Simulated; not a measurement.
# Charge state −1 of H_N in Be3N2 (P6_3/mmc), part 2 of 2

Wanted: the geometry of H_N at charge −1 in Be3N2 (P6_3/mmc), and the states that it brings. We take a cell of 120 host atoms with 1 N taken out and 1 H put in.

Plane-wave PAW DFT, PBEsol; relaxation and single points of a defect supercell at fixed charge in a uniform background.

So far: The starting structure; Relaxing the atoms, PBEsol.

## Step 3: Single point on the relaxed structure

Level of this step: plane-wave PAW DFT, PBEsol; single point of a charged defect supercell on the structure relaxed with PBEsol.

Defect states can disperse in a cell of this size, so the energy is taken again at a 2×2×2 shifted mesh, on the relaxed structure. This run also reports how far each state near the gap is spread, and the spin density at the nuclei.

The sampling is now a 2×2×2 shifted mesh.

File qm1_M1.point/input.yaml:

```yaml
crystal:
  checkpoint: "../qm1_M1.relax.run"
  host: checkpoint
total_charge: -1
basis:
  ecutwfc: 420
  xc_grid: 2
hamiltonian:
  xc: pbesol
kpoints:
  mp_grid: { grid: [2, 2, 2], shift: [0.5, 0.5, 0.5] }
magnetization:
  spin_polarized: true
  initial_magnetization: 1
  spin_locking: { lock_magnetization: hard }
scf:
  occupations: { method: fermi_dirac, width: 0.01 }
  max_iter: 100
output:
  forces: true
  eigenvalues: true
  charged_corrections:
    epsilon: [4.54, 4.54, 5.47]
    static_epsilon: [11.71, 11.71, 32.82]
    defect_position: [0.5, 0.5, 0.5]
  eigenstates: { localisation: true }
  populations: true
  efg: {}
checkpoint:
  read: "../qm1_M1.relax.run"
  write: "../qm1_M1.point.run"
  compress: false
  write_wavefunctions: false
  write_every: 100000
```

Command:

```console
dft run input.yaml --threads 4 --pin off --max-ram 7536MiB --backend cpu --events-out ev --progress --plain --runs-dir out
```

Numbers of over 12 decimals in the logs are rounded to 6 here.

The log of the run:

```text
[...]
crystal.checkpoint: the structure is that of <dir>, a `relax` run, at its step 20: its result, under pbesol at a charge of -1 e; 120 atoms read, 0 with a starting moment; crystal.structure_sha256 for this input is
[...]
Crystal: 120 atoms, lattice volume = 812.349 Å³
Basis set: ecut = 420 eV, 15933 PW (Γ), exchange–correlation on 144×144×144 points (8 copies of the dense FFT grid, shifted against one another)
Bands: 311, of which v1, the nominal top of the filled ones, is band 191 counted from 1 (190 counted from 0)
Symmetry: 1 space group operations
[...]
k-points: 4 of 8 (time reversal used)
[...]
Stability of the state it starts from, as read at its close in the collinear treatment: not read negative (Ritz values of 1 − χ₀K, real part plus size of imaginary part, from 1.2 to 1.4, by its mixing steps under no symmetry); [...]
Starting moments: Σ|m| = 1 μB on 120 of 120 sites; this step starts from the density that it was given
[...]
iter 1 solved again at ethr=7.72e-7 eV; its pass at ethr=3.10e-3 eV (dr2=2.94e-3 eV) is discarded
[...]
SCF iter   7: F=-24426.629533 eV  HF=-24426.629533 eV  |F-HF|=2.76e-10  |Δ(HF+E_count)|=  7.13e-10  Δρ=3.64e-7 (↑3.64e-7 ↓2.95e-7)  dr2=1.72e-9  dr2_m=3.71e-10  M=1.000 μB ∫|m|=1.064 μB  ethr=1.14e-11  ⟨swp⟩=3.0  Hψ=4624  notcnv=0
SCF 1 converged in 7 iterations: F = -24426.629533 eV  dr2 = 1.72e-9
[...]
SCF converged after 7 iterations
[...]
Magnetization: 1.0000 μB (191.0000 up, 190.0000 down)
Absolute magnetization: 1.0663 μB (∫|ρ↑−ρ↓|, with the PAW one-centre terms)
[...]
Per-site moments (μB) at R_I (Å): [(0.00013602, 0.686812), (7.738810897960325e-5, 0.687122), (0.000108584, 0.688657), [... 117 left out ...]
Free energy (F): -24426.629533 eV
[...]
Internal energy: -24426.629533 eV  (E = F + TS)
E sigma→0 (E₀):  -24426.629533 eV
Fermi energy:    11.254537 (↑ 11.286143, ↓ 10.563729) eV
[...]
--- Forces (eV/Å), atoms counted from 1 ---
  atom   1  Be     0.00764234     0.00061907    -0.00580110
  atom   2  Be    -0.00025330     0.00579167    -0.00640893
  [... 3 atoms left out ...]
  atom   6  Be    -0.01972502     0.04470744     0.01421803
  [... 17 atoms left out ...]
  atom  24  N     -0.06472355     0.00217329     0.01625506
  [... 17 atoms left out ...]
  atom  42  Be    -0.00091464     0.03307863    -0.02612291
  [... 27 atoms left out ...]
  atom  70  Be    -0.00434210     0.02938378     0.00055123
  [... 23 atoms left out ...]
  atom  94  Be     0.01776081    -0.06416742     0.01957224
  atom  95  Be    -0.01718332    -0.04070131     0.04189821
  [... 5 atoms left out ...]
  atom 101  Be     0.00127492    -0.01368020    -0.01508970
  [... 1 atom left out ...]
  atom 103  Be    -0.02992208    -0.01698936     0.01445355
  [... 2 atoms left out ...]
  atom 106  Be     0.03741675     0.00594804    -0.04494893
  [... 5 atoms left out ...]
  atom 112  H     -0.00920702     0.02087741    -0.01989490
  [... 8 atoms left out ...]
  max |Σ_I F_I| component: 7.72e-5 eV/Å
--- PAW observables at the nuclei: V_zz in 10²¹ V/m², potentials from the cell's mean, atoms counted from 1 ---
  [... 10 lines on atoms farther from the defect left out ...]
  atom   6  Be V_zz =    -0.371961   η = 0.9219   by run symmetry: allowed
            electrostatic potential = -243.893451 V   contact ρ = 235.728548 e/Å³   contact ρ_s (e/Å³): all electrons +0.057264, valence +0.066320
  [... 34 lines on atoms farther from the defect left out ...]
  atom  24  N  V_zz =    -1.558775   η = 0.5495   by run symmetry: allowed
[...]
atom  42  Be V_zz =    -0.321084   η = 0.6216   by run symmetry: allowed
[...]
atom  70  Be V_zz =    +0.377083   η = 0.5834   by run symmetry: allowed
[...]
atom  94  Be V_zz =    -0.322679   η = 0.5617   by run symmetry: allowed
[...]
atom  95  Be V_zz =    -0.371601   η = 0.5121   by run symmetry: allowed
[...]
atom 101  Be V_zz =    -0.494246   η = 0.9204   by run symmetry: allowed
[...]
atom 103  Be V_zz =    +0.430451   η = 0.0750   by run symmetry: allowed
[...]
atom 106  Be V_zz =    +0.851431   η = 0.0748   by run symmetry: allowed
[...]
atom 112  H  V_zz =    +1.107881   η = 0.7891   by run symmetry: allowed
[...]
F Makov-Payne    = n/a  (the rows are of the electrons' constant alone; dft place-levels tells what screens the charge)
[...]
--- Band table (eV; the first three rows and the last of 8) ---
[...]
[... further k-points left out ...]
--- Löwdin populations: 120 sites ---
  site symbol       q [e]    m [muB]
     0     Be      0.5222     0.0002
     1     Be      0.5218     0.0001
  [... 3 atoms left out ...]
     5     Be      0.5326     0.0154
  [... 17 atoms left out ...]
    23      N      6.7670     0.0085
  [... 17 atoms left out ...]
    41     Be      0.6200     0.0840
  [... 27 atoms left out ...]
    69     Be      0.7492     0.0219
  [... 23 atoms left out ...]
    93     Be      0.5520     0.0363
    94     Be      0.6914     0.0696
  [... 5 atoms left out ...]
   100     Be      0.7600     0.0161
  [... 1 atom left out ...]
   102     Be      0.6021     0.0194
  [... 2 atoms left out ...]
   105     Be      0.5334     0.0224
  [... 5 atoms left out ...]
   111      H      1.6220    -0.0051
  [... 8 atoms left out ...]
  spilling = 0.052198 (of n_electrons = 381.000000)
```

Wall time 3.8 min (4 threads of Arm Neoverse V2, shared host); peak memory 5.2 GiB.

The column dr2 measures how far the density is from self-consistency, as an energy; F and HF (Harris–Foulkes) agree once it is small.

Under PBEsol at a 2×2×2 shifted mesh the largest force component on this structure is 0.06 eV/Å.

States next to the filling edge at the first k-point, on the run's own zero (eigenstates.tsv). The participation number counts the atoms that a state is spread over, of 120; bands count from 0.

```tsv
spin	band	energy (eV)	occupation	participation	largest share on	share
down	184	7.183	1.00	48.7	N57	0.05
down	185	7.226	1.00	60.9	N87	0.04
down	186	7.229	1.00	59.5	N116	0.03
down	187	7.274	1.00	58.7	N57	0.04
down	188	7.522	1.00	62.6	N57	0.03
down	189	9.646	1.00	13.3	Be101	0.15
down	190	11.476	0.00	29.5	Be42	0.08
down	191	11.851	0.00	30.0	H112	0.07
down	192	12.186	0.00	87.0	Be43	0.02
down	193	12.201	0.00	104.9	Be73	0.02
down	194	12.568	0.00	78.4	Be44	0.03
up	185	7.219	1.00	59.8	N87	0.04
up	186	7.224	1.00	57.9	N86	0.04
up	187	7.263	1.00	59.2	N57	0.04
up	188	7.513	1.00	62.4	N57	0.03
up	189	9.484	1.00	13.9	Be101	0.14
up	190	10.925	1.00	22.3	Be42	0.10
up	191	11.727	0.00	27.2	H112	0.07
up	192	12.154	0.00	98.2	Be70	0.02
up	193	12.181	0.00	86.5	Be14	0.02
up	194	12.464	0.00	78.7	Be44	0.03
up	195	12.760	0.00	91.8	Be48	0.02
```

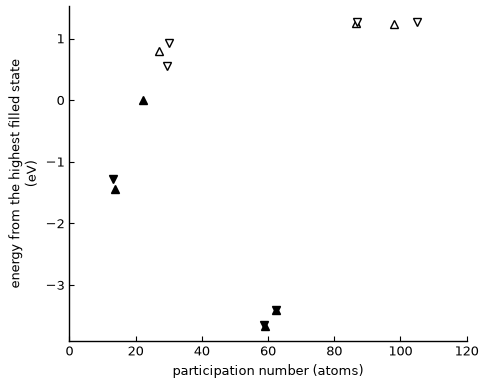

States next to the filling edge at the first k-point: energy against spread. Filled marks are occupied, open marks empty; triangles up and down are the spins.

Under PBEsol at the first k-point of a 2×2×2 shifted mesh, the highest filled state is spin up, spread over 22 of 120 atoms, and the lowest empty one, 0.55 eV above it, is spin down, spread over 29 of 120 atoms.

Valence electrons by atom (Löwdin), nearest atoms first, with the excess over far atoms of the same element, which can also hold differences between inequivalent host sites (the log counts sites from 0):

```tsv
atom	distance from the centre (Å)	electrons	excess
H112	1.03	1.622	-
Be70	1.77	0.749	0.228
Be101	1.80	0.760	0.239
Be42	1.81	0.620	0.099
Be95	1.88	0.691	0.170
Be94	1.88	0.552	0.031
Be6	1.95	0.533	0.012
Be103	2.20	0.602	0.081
```

The atoms' spheres hold 0.30 of the 1 μB, none over 0.04 μB.

Contact couplings A = (2/3) μ0 ge μB gN μN ρs / (2S h), for each element's most abundant magnetic isotope:

```tsv
atom	isotope	distance from the centre (Å)	contact spin density (e/Å³)	A (MHz)
Be42	9Be	1.81	0.267	-24.8
H112	1H	1.03	-0.0274	-18.1
Be95	9Be	1.88	0.169	-15.8
N23	14N	2.92	0.199	9.5
N114	14N	2.93	0.197	9.4
Be94	9Be	1.88	0.0949	-8.8
N113	14N	2.83	0.184	8.8
N119	14N	2.88	0.183	8.8
N24	14N	2.81	0.167	8.0
N57	14N	2.93	0.160	7.6
```

From the caveats of place-levels on the PBEsol run of this state at a 2×2×2 shifted mesh, each cut to its opening words:

- charge −1 (1 μB): its displacements don't fall off away from the defect: farther atoms stand 0.016 Å off the host's places

## Step 4: Results

```yaml
charge: −1
total_moment: 1.00 μB, locked in the input
energy_gained_in_the_first_finished_relaxation_of_this_state_as_set_up: 4.10 eV, from the randomly displaced start
largest_displacement_from_the_ideal_sites: 1.03 Å
neighbours_of_h112: Be 1.47, Be 1.52, Be 1.65, Be 1.73, N 2.26, N 2.34, N 2.34, N 2.36 Å
move_of_h112_off_its_site: 1.03 Å
highest_filled_state_at_the_first_k_point: spin up, spread over 22 of 120 atoms
lowest_empty_state_at_the_first_k_point: 0.55 eV above it, spin down, spread over 29 of 120 atoms
largest_contact_hyperfine_coupling: -25 MHz (9Be, Be42)
```

**Reading.** At charge −1 the cell relaxes by 4.10 eV from its start (a figure that depends in part on that start) in its first finished relaxation; after the last one (PBEsol) atoms stand up to 1.03 Å from the ideal sites; at the first k-point the highest filled state is spread over 22 of 120 atoms and the lowest empty one lies 0.55 eV above it. place-levels (PBEsol) holds charge −1 at 1 μB, and puts (0/−1) at 3.61 eV above the valence top, with a gap of 3.25 eV. The energy fell by 4.099 eV from the randomly displaced start; against the sites as typed, H112 ends farthest off, by 1.03 Å, once the mean shift is taken out. H112 ends 1.03 Å from where it was put, so the defect's name tells the start alone. Against a neutral run at the same places, place-levels reads the difference in charge as narrow (1.42 Å where it is widest against the cell, wide from 1.47 Å); the carrier so read can be that of either run. What this leaves open: PBEsol makes the gap too small and tends to spread out bound carriers.

[Logs are printed without paths, hosts, clocks, repeated set-up lines and the standing remarks that a program may print on its own settings, such as how far it seeks lower states.]

[Hosts, paths, dates, database ids (printed as entryN), source tags and the programs' standing remarks are cut or masked in the printed files.]

[A defect's name tells the site on which it was built; relaxed atoms can leave that site.]

[For some hosts the program warned that the k-mesh of the response run may be too coarse for force constants and the static dielectric constant; such warnings are not shown here.]
